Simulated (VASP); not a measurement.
# SiS2: cell size against the level of theory, part 2 of 3

Aim: relax SiS2 at several levels and hold each cell against experiment. LASPH is on for some levels and off for others; the table marks which. The start is a cell from a database of measured crystal structures.

VASP 6.6.1, plane waves and PAW; the level of theory is named at each step.

So far. Step 2 (Relaxation with PBE): It ends with a largest force of 0.002 eV/Å and a pressure of 0.01 GPa. The volume lies +28.2 % from that of the database's start. That is far more than a functional's usual error. The conventional cell has a = 6.206, b = 10.903 and c = 5.587 Å.

## (3) Relaxation with LDA

This step: LDA; plane waves and PAW (Si, S) (VASP 6.6.1).

LDA, the lowest rung, knows the local density alone.

File INCAR:

```
SYSTEM = SiS2
PREC = Accurate
ENCUT = 520
EDIFF = 1E-06
NELM = 100
ISMEAR = -1
SIGMA = 0.05
LREAL = .FALSE.
ALGO = Normal
GGA = CA
NBANDS = 22
LORBIT = 11
LWAVE = .FALSE.
LCHARG = .FALSE.
KPAR = 2
IBRION = 2
NSW = 60
ISIF = 3
EDIFFG = -0.01
```

File POSCAR:

```
SiS2
1.0
   -2.7820000000      4.7725000000      2.7760000000
    2.7820000000     -4.7725000000      2.7760000000
    2.7820000000      4.7725000000     -2.7760000000
Si S
2 4
Direct
    0.7500000000      0.7500000000      0.0000000000
    0.2500000000      0.2500000000      0.0000000000
    0.1182000000      0.2088000000      0.3270000000
    0.8818000000      0.7912000000      0.6730000000
    0.6182000000      0.2912000000      0.9094000000
    0.3818000000      0.7088000000      0.0906000000
```

File KPOINTS:

```
Automatic mesh
0
Gamma
7 7 7
0 0 0
```

Potentials, in the order of the species: Si and S (PBE family, release 64).

Run with:

```sh
> mpirun -np 2 vasp_std
```

What it wrote:

```text
[banner, memory and clock lines left out]
running    2 mpi-ranks, on    1 nodes
 distrk:  each k-point on    1 cores,    2 groups
 distr:  one band on    1 cores,    1 groups

 POSCAR found type information on POSCAR SiS
 POSCAR found :  2 types and       6 ions
|                                                                             |
|               ----> ADVICE to this user running VASP <----                  |
|                                                                             |
|     You enforced a specific xc type in the INCAR file but a different       |
|     [... a line on the potential file left out ...]
|     I HOPE YOU KNOW WHAT YOU ARE DOING!                                     |
|                                                                             |

 LDA part: xc-table for (Slater(with rela. corr.)+CA(PZ))
 , standard interpolation
 POSCAR, INCAR and KPOINTS ok, starting setup
 FFT: planning ... GRIDC
 FFT: planning ... GRID_SOFT
 FFT: planning ... GRID
 WAVECAR not read
 entering main loop
       N       E                     dE             d eps       ncg     rms          rms(c)
DAV:   1     0.157042342185E+03    0.15704E+03   -0.13054E+04  2816   0.122E+03
DAV:   2    -0.216983023903E+02   -0.17874E+03   -0.17002E+03  3952   0.203E+02
DAV:   3    -0.351264876832E+02   -0.13428E+02   -0.13321E+02  3578   0.619E+01
DAV:   4    -0.354156021527E+02   -0.28911E+00   -0.28831E+00  3572   0.107E+01
DAV:   5    -0.354245439406E+02   -0.89418E-02   -0.89368E-02  3606   0.184E+00    0.165E+01
DAV:   6    -0.345077798419E+02    0.91676E+00   -0.14352E+00  3434   0.544E+00    0.902E+00
DAV:   7    -0.343489246510E+02    0.15886E+00   -0.10013E+00  3446   0.453E+00    0.268E+00
DAV:   8    -0.343410667662E+02    0.78579E-02   -0.98608E-02  3512   0.168E+00    0.833E-01
DAV:   9    -0.343403909668E+02    0.67580E-03   -0.40038E-03  3568   0.358E-01    0.376E-01
DAV:  10    -0.343402156367E+02    0.17533E-03   -0.15269E-03  3522   0.202E-01    0.749E-02
DAV:  11    -0.343402046055E+02    0.11031E-04   -0.10642E-04  3542   0.620E-02    0.454E-02
DAV:  12    -0.343402064790E+02   -0.18735E-05   -0.13971E-05  3542   0.200E-02    0.142E-02
DAV:  13    -0.343402072434E+02   -0.76440E-06   -0.17597E-06  2524   0.766E-03
   1 F= -.34340207E+02 E0= -.34340207E+02  d E =-.343402E+02
 curvature:   0.00 expect dE= 0.000E+00 dE for cont linesearch  0.000E+00
 trial: gam= 0.00000 g(F)=  0.156E-02 g(S)=  0.890E-02 ort = 0.000E+00 (trialstep = 0.100E+01)
 search vector abs. value=  0.105E-01
 bond charge predicted
       N       E                     dE             d eps       ncg     rms          rms(c)
DAV:   1    -0.343629013502E+02   -0.22695E-01   -0.47723E-01  3086   0.350E+00    0.828E-01
DAV:   2    -0.343491271528E+02    0.13774E-01   -0.35184E-02  3506   0.962E-01    0.312E-01
DAV:   3    -0.343463878767E+02    0.27393E-02   -0.87548E-03  3386   0.418E-01    0.142E-01
DAV:   4    -0.343461951228E+02    0.19275E-03   -0.37598E-04  3662   0.109E-01    0.765E-02
DAV:   5    -0.343461740727E+02    0.21050E-04   -0.33129E-05  3526   0.336E-02    0.414E-02
DAV:   6    -0.343461681205E+02    0.59522E-05   -0.12678E-05  3524   0.177E-02    0.129E-02
DAV:   7    -0.343461681971E+02   -0.76575E-07   -0.90007E-07  2464   0.569E-03
   2 F= -.34346168E+02 E0= -.34346168E+02  d E =-.596095E-02
[... from here on, the cycles between the ionic steps are left out ...]
   3 F= -.34346276E+02 E0= -.34346276E+02  d E =-.606886E-02
   4 F= -.34350532E+02 E0= -.34350532E+02  d E =-.425630E-02
   5 F= -.34354243E+02 E0= -.34354243E+02  d E =-.796657E-02
   6 F= -.34359017E+02 E0= -.34359017E+02  d E =-.477473E-02
   7 F= -.34369008E+02 E0= -.34369008E+02  d E =-.147649E-01
   8 F= -.34363131E+02 E0= -.34363131E+02  d E =-.888804E-02
   9 F= -.34371350E+02 E0= -.34371350E+02  d E =-.171070E-01
  10 F= -.34371400E+02 E0= -.34371400E+02  d E =-.171574E-01
  11 F= -.34371486E+02 E0= -.34371486E+02  d E =-.858027E-04
  12 F= -.34371617E+02 E0= -.34371617E+02  d E =-.216674E-03
  13 F= -.34372037E+02 E0= -.34372037E+02  d E =-.420475E-03
  14 F= -.34372709E+02 E0= -.34372709E+02  d E =-.109249E-02
  15 F= -.34372740E+02 E0= -.34372740E+02  d E =-.112365E-02
  16 F= -.34373090E+02 E0= -.34373090E+02  d E =-.349472E-03
  17 F= -.34373134E+02 E0= -.34373134E+02  d E =-.393841E-03
  18 F= -.34373268E+02 E0= -.34373268E+02  d E =-.133949E-03
  19 F= -.34373271E+02 E0= -.34373271E+02  d E =-.136641E-03
  20 F= -.34373430E+02 E0= -.34373430E+02  d E =-.159427E-03
  21 F= -.34373874E+02 E0= -.34373874E+02  d E =-.602625E-03
  22 F= -.34374650E+02 E0= -.34374650E+02  d E =-.137863E-02
  23 F= -.34375733E+02 E0= -.34375733E+02  d E =-.246173E-02
  24 F= -.34376226E+02 E0= -.34376226E+02  d E =-.295540E-02
  25 F= -.34376300E+02 E0= -.34376300E+02  d E =-.302881E-02
  26 F= -.34376191E+02 E0= -.34376191E+02  d E =-.292001E-02
  27 F= -.34376300E+02 E0= -.34376300E+02  d E =-.302884E-02
  28 F= -.34376305E+02 E0= -.34376305E+02  d E =-.303431E-02
  29 F= -.34376246E+02 E0= -.34376246E+02  d E =0.591128E-04
  30 F= -.34376359E+02 E0= -.34376359E+02  d E =-.541191E-04
  31 F= -.34376429E+02 E0= -.34376429E+02  d E =-.693339E-04
 trial-energy change:   -0.000069  1 .order   -0.000068   -0.000080   -0.000056
 step:   1.8461(harm=  1.8461)  dis= 0.00488  next Energy=   -34.376493 (dE=-0.133E-03)
 bond charge predicted
       N       E                     dE             d eps       ncg     rms          rms(c)
DAV:   1    -0.343761529801E+02    0.27555E-03   -0.83460E-02  2834   0.136E+00    0.885E-02
DAV:   2    -0.343765163960E+02   -0.36342E-03   -0.40188E-03  3790   0.360E-01    0.543E-02
DAV:   3    -0.343765051673E+02    0.11229E-04   -0.54033E-05  3536   0.481E-02    0.414E-02
DAV:   4    -0.343764938531E+02    0.11314E-04   -0.55288E-05  3530   0.399E-02    0.160E-02
DAV:   5    -0.343764947068E+02   -0.85370E-06   -0.10725E-05  3410   0.183E-02    0.462E-03
DAV:   6    -0.343764947517E+02   -0.44903E-07   -0.32869E-07  2218   0.358E-03
  32 F= -.34376495E+02 E0= -.34376495E+02  d E =-.135422E-03
 curvature:  -5.85 expect dE=-0.307E-04 dE for cont linesearch -0.593E-08
 trial: gam=-0.10933 g(F)=  0.463E-07 g(S)=  0.520E-05 ort = 0.964E-06 (trialstep = 0.813E+00)
 search vector abs. value=  0.160E-04
 reached required accuracy - stopping structural energy minimisation
```

Run time: 26 min. Hardware: 2 MPI ranks of Intel Xeon Platinum 8175M at 2.50GHz (Skylake/Cascade Lake), shared host; peak memory 0.71 GiB; 52 min of CPU time.

From OUTCAR (step 3):

```text
 Found     64 irreducible k-points:

   NELECT =      32.0000    total number of electrons

 E-fermi :   3.7074

 k-point     1 :       0.0000    0.0000    0.0000
  band No.  band energies     occupation
    ...
     12       0.8155      2.00000
     13       1.1438      2.00000
     14       1.8563      2.00000
     15       1.9788      2.00000
     16       2.1958      2.00000
     17       5.7385      0.00000
     18       6.4704      0.00000
     19       6.4966      0.00000
     20       8.5493      0.00000
     21       9.0088      0.00000
    ...

 k-point     2 :       0.1429   -0.0000    0.0000
  band No.  band energies     occupation
    ...
     12       0.6765      2.00000
     13       0.8897      2.00000
     14       1.7204      2.00000
     15       1.9305      2.00000
     16       2.0625      2.00000
     17       5.9736      0.00000
     18       6.4470      0.00000
     19       6.9297      0.00000
     20       8.1683      0.00000
     21       8.7709      0.00000
    ...

  Total        0.0094852      0.0165354      0.0168150     -0.0000000      0.0000000      0.0000000
  in kB        0.1110261      0.1935510      0.1968234     -0.0000000      0.0000000      0.0000000
  external PRESSURE =       0.1671335 kB  Pullay stress =       0.0000000 kB

  energy-cutoff  :      520.00
  volume of cell :      136.88
      direct lattice vectors                 reciprocal lattice vectors
    -2.856729910  4.342957841  2.758139821     0.000000000  0.115128909  0.181281600
     2.856729910 -4.342957841  2.758139821     0.175025297  0.000000000  0.181281600
     2.856729910  4.342957841 -2.758139821     0.175025297  0.115128909  0.000000000

 POSITION                                       TOTAL-FORCE (eV/Angst)
 -----------------------------------------------------------------------------------
      2.85673      4.34296      1.37907        -0.000000     -0.000000     -0.000000
      2.85673      4.34296     -1.37907         0.000000     -0.000000     -0.000000
      1.19339      1.10477      0.00000         0.000203      0.000446     -0.000000
      1.66334      3.23819      2.75814        -0.000203     -0.000446      0.000000
      1.66334      5.44773      0.00000        -0.000203      0.000446      0.000000
      1.19339     -1.10477      2.75814         0.000203     -0.000446      0.000000
 -----------------------------------------------------------------------------------
    total drift:                               -0.000000      0.000000      0.000000

  FREE ENERGIE OF THE ION-ELECTRON SYSTEM (eV)
  ---------------------------------------------------
  free  energy   TOTEN  =       -34.3764947517 eV

  energy  without entropy=      -34.3764947516  energy(sigma->0) =      -34.37649475

 total charge
# of ion       s       p       d       tot
------------------------------------------
    1        0.707   0.873   0.000   1.580
    2        0.707   0.873   0.000   1.580
    3        1.344   2.382   0.000   3.726
    4        1.344   2.382   0.000   3.726
    5        1.344   2.382   0.000   3.726
    6        1.344   2.382   0.000   3.726
--------------------------------------------------
tot          6.789  11.273   0.000  18.062

[... 9 parts as in an earlier step ...]

[... 5 further parts left out ...]
```

CONTCAR:

```
SiS2
   1.00000000000000
    -2.8567299101961865    4.3429578407692713    2.7581398213775237
     2.8567299101961865   -4.3429578407692713    2.7581398213775237
     2.8567299101961865    4.3429578407692713   -2.7581398213775237
  Si              S
     2     4
Direct
     0.7500000000000000    0.7500000000000000    1.0000000000000000
     0.2500000000000000    0.2500000000000000    1.0000000000000000
     0.1271911550665342    0.2088731526119811    0.3360643076785153
     0.8728088449334659    0.7911268473880191    0.6639356923214847
     0.6271911550665341    0.2911268473880189    0.9183180024545460
     0.3728088449334659    0.7088731526119809    0.0816819975454540
```

The bonds form chains, held to each other by dispersion, which LDA lacks; its overbinding stands in for it by accident. The PAW data sets were made with PBE, though LDA sets exist; this is a small mismatch.

Step by step (22 of 32):

```
step  energy less that of the first step (eV)  largest force (eV/Å)  pressure (GPa)  volume (Å³)
   1                                   0.0000                0.0899           -0.60       147.43
   2                                  -0.0060                0.2058            0.13       145.47
   4                                  -0.0103                0.1476            0.08       144.56
   5                                  -0.0140                0.0226           -0.27       143.27
   7                                  -0.0288                0.0061           -0.07       138.94
   8                                  -0.0229                0.0434            0.45       132.53
  10                                  -0.0312                0.0213            0.13       136.51
  11                                  -0.0313                0.0573           -0.21       136.75
  13                                  -0.0318                0.0170           -0.04       136.58
  14                                  -0.0325                0.0129            0.01       136.40
  16                                  -0.0329                0.0217           -0.03       136.35
  17                                  -0.0329                0.0308           -0.05       136.34
  19                                  -0.0331                0.0270            0.10       136.18
  20                                  -0.0332                0.0261            0.09       136.20
  22                                  -0.0344                0.0212            0.04       136.42
  23                                  -0.0355                0.0177           -0.01       136.68
  25                                  -0.0361                0.0134           -0.04       137.03
  26                                  -0.0360                0.0142           -0.01       136.87
  28                                  -0.0361                0.0134           -0.03       137.00
  29                                  -0.0360                0.0434            0.19       136.70
  31                                  -0.0362                0.0138            0.05       136.88
  32                                  -0.0363                0.0005            0.02       136.88
```

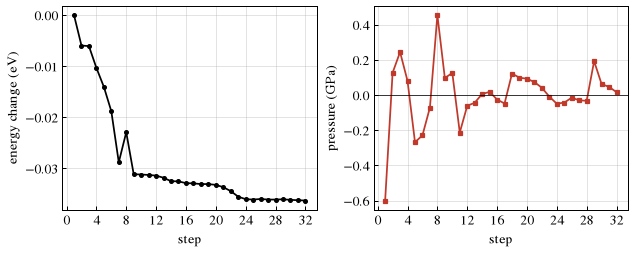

Energy and pressure along the relaxation.

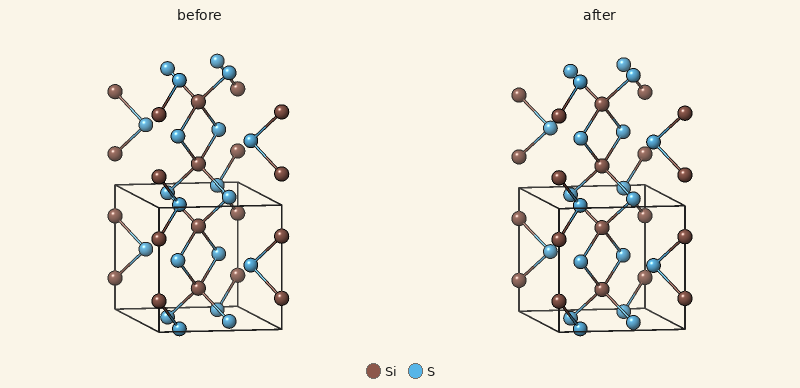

The structure before and after the relaxation, drawn at the same scale.

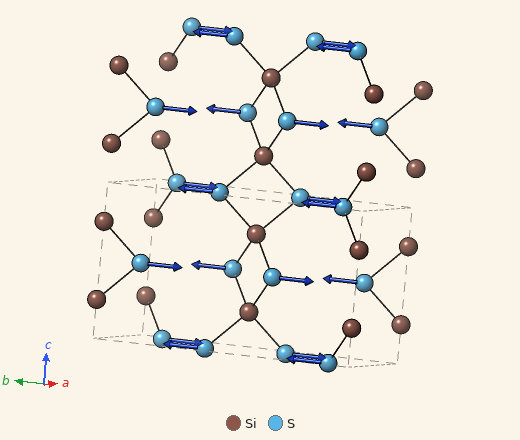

Displacements in the relaxation, exaggerated, measured against the changing cell; the longest in the cell stands for 0.08 Å. 1×1×2 conventional cells are drawn. Some periodic images of atoms are drawn too.

| conventional cell, symmetrised | before | after | change |
| --- | --- | --- | --- |
| a (Å) | 5.564 | 5.713 | +2.7 % |
| b (Å) | 9.545 | 8.686 | -9.0 % |
| c (Å) | 5.552 | 5.516 | -0.6 % |
| volume (Å³/atom) | 24.57 | 22.81 | -7.2 % |

The atoms that moved most (Å, as changes of fractional coordinates times the final cell):

| atom | dx | dy | dz | length |
| --- | --- | --- | --- | --- |
| S4 | 0.000 | -0.078 | 0.000 | 0.078 |
| S3 | 0.000 | 0.078 | 0.000 | 0.078 |
| S5 | 0.000 | 0.078 | 0.000 | 0.078 |
| S6 | 0.000 | -0.078 | 0.000 | 0.078 |

The relaxed structure:

```cif
data_structure
_symmetry_space_group_name_H-M 'P 1'
_symmetry_Int_Tables_number 1
_cell_length_a 5.8847
_cell_length_b 5.8847
_cell_length_c 5.8847
_cell_angle_alpha 121.916
_cell_angle_beta 84.876
_cell_angle_gamma 124.100
_cell_volume 136.88
loop_
_atom_site_label
_atom_site_type_symbol
_atom_site_fract_x
_atom_site_fract_y
_atom_site_fract_z
_atom_site_occupancy
Si1 Si 0.75000 0.75000 0.00000 1
Si2 Si 0.25000 0.25000 0.00000 1
S3 S 0.12719 0.20887 0.33606 1
S4 S 0.87281 0.79113 0.66394 1
S5 S 0.62719 0.29113 0.91832 1
S6 S 0.37281 0.70887 0.08168 1
```

Numbers from this step:

```yaml
free_energy_toten: -34.38 eV
fermi_energy: 3.707 eV
pressure: 0.01671 GPa
conduction_bottom_at_k: -0.4286, -0.4286, 0.4286
least_direct_gap_at_k: -0.4286, 0.4286, 0.4286
scf_cycles_over_all_ionic_steps: 204
gap_on_the_k_mesh: 2.513 eV
least_direct_gap_on_the_k_mesh: 2.708 eV
```

It ends at 22.81 Å³/atom, -7.2 % from the start, with 0.02 GPa left. The conventional cell has a = 5.713, b = 8.686 and c = 5.516 Å.

(Part 2 of 3 ends here.)

[Lines on the potential files, build, host, timing and source positions are cut from VASP's logs without a mark.]

[Logs are printed without paths, hosts, clocks, repeated set-up lines and the standing remarks that a program may print on its own settings, such as how far it seeks lower states.]

[Hosts, paths, dates, database ids (printed as entryN), source tags and the programs' standing remarks are cut or masked in the printed files.]

[A measured line is paired with the nearest computed mode of its activity, which favours agreement.]

[In band tables of VASP the shares of atoms and orbitals are scaled to a sum of 1 inside the atoms' spheres.]
